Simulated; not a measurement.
# TlIr: a trial structure relaxed

Where does this trial cell of TlIr go when cell and atoms are let free?

Computed with an electronic-structure code (DFT PBE, scalar-relativistic, plane waves, PAW, unless a step's input says otherwise).

## 1. The structure to begin with

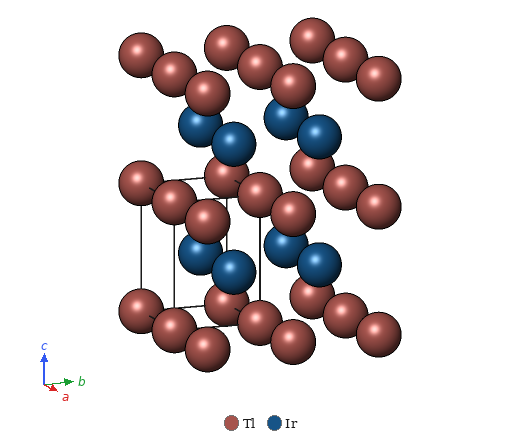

Start, viewed slightly off an axis; thallium brown, iridium blue. 2×2×2 cells are drawn. Atoms on the faces are drawn again on the opposite ones.

As a file:

```xyz
2
Lattice="3.1422 0.0000 0.0000 0.0000 3.1422 0.0000 0.0000 0.0000 4.4949" Properties=species:S:1:pos:R:3 pbc="T T T"
Tl    0.0000    0.0000    0.0000
Ir    1.5711    1.5711    2.2474
```

The cell is invented: species swapped into a database cell of TiIn (P4/mmm, No. 123), with Ir on the Ti sites and Tl on the In sites. Its size is a rough estimate.

## 2. The guess as it stands, on a coarse mesh

input.yaml

```yaml
crystal:
  lattice:
    - [3.14216143, 0.0, 0.0]
    - [0.0, 3.14216143, 0.0]
    - [0.0, 0.0, 4.49487198]
  atoms:
    - { symbol: Tl, position: [0.0, 0.0, 0.0] }
    - { symbol: Ir, position: [0.5, 0.5, 0.5] }
basis:
  ecutwfc: 420
kpoints:
  mp_grid: { grid: [6, 6, 4] }
hamiltonian:
  xc: pbe
scf:
  occupations: { method: gaussian, width: 0.1 }
  lower_state_search: "off"
output:
  forces: true
  stress: true
  eigenvalues: true
```

Command:

```bash
dft run input.yaml --threads 1 --pin off --max-ram 2560MiB --backend cpu --events-out ev --progress --plain --runs-dir out
```

Log (excerpt; [...] marks lines left out):

```text
Warning: RAYON_NUM_THREADS=1 ignored (pool sized by the plan → 1); use --threads N
[...]
Pseudopotentials: kind: paw
Pseudopotential: Tl, paw, valence charge 13, recommended cutoff 420 eV (normal), Tl.paw
Pseudopotential: Ir, paw, valence charge 17, recommended cutoff 420 eV (normal), Ir.paw
Functional definition: PBE
[...]
Crystal: 2 atoms, lattice volume = 44.379 Å³
Basis set: ecut = 420 eV, 855 PW (Γ), exchange–correlation on 48×48×64 points (8 copies of the dense FFT grid, shifted against one another)
Bands: 19, of which v1, the nominal top of the filled ones, is band 15 counted from 1 (14 counted from 0)
Symmetry: 16 space group operations
Space group: P4/mmm (ITA 123), of the structure as read, at distance tolerance 3.5e-5 Å
[...]
SCF converged after 7 iterations
Free energy (F): -23377.608241 eV
[...]
E sigma→0 (E₀):  -23377.601891 eV
Entropy (-TS):   -0.012700 eV (-6.350 meV/atom)
Fermi energy:    13.824528 eV
[...]
--- Forces (eV/Å), atoms counted from 1 ---
  atom   1  Tl    -0.00000000    -0.00000000     0.00000000
  atom   2  Ir     0.00000000    -0.00000000     0.00000000
[...]
--- Stress (GPa, compression-positive) ---
      -12.390058       0.000000       0.000000
        0.000000     -12.390058       0.000000
        0.000000       0.000000     -19.727850
  P = ⅓ Tr σ = -14.8360 GPa (-148.360 kbar)
--- Band table (eV; the first three rows and the last of 30) ---
  k-point 0: bands = ["-77.0516", "-33.9361", "-33.9361", "-33.8854", "2.0980", "2.4843", "3.0820", "3.0820", "3.1999", "4.4019", "11.2114", "11.3037", "13.6088", "13.6088", "13.7694", "14.1756", "16.4452", "21.1190", "21.1190"]
[...]
```

Run time: 1.8 s. Hardware: 1 thread of Intel Xeon Platinum 8259CL at 2.50GHz (Skylake/Cascade Lake), shared host; peak memory 0.38 GiB.

Read-out: pressure -14.8 GPa, largest force 0.00 eV/Å, gap on this mesh none (metal). A guess like this is first relaxed loosely on the coarse mesh.

[end of part 1 of 4]
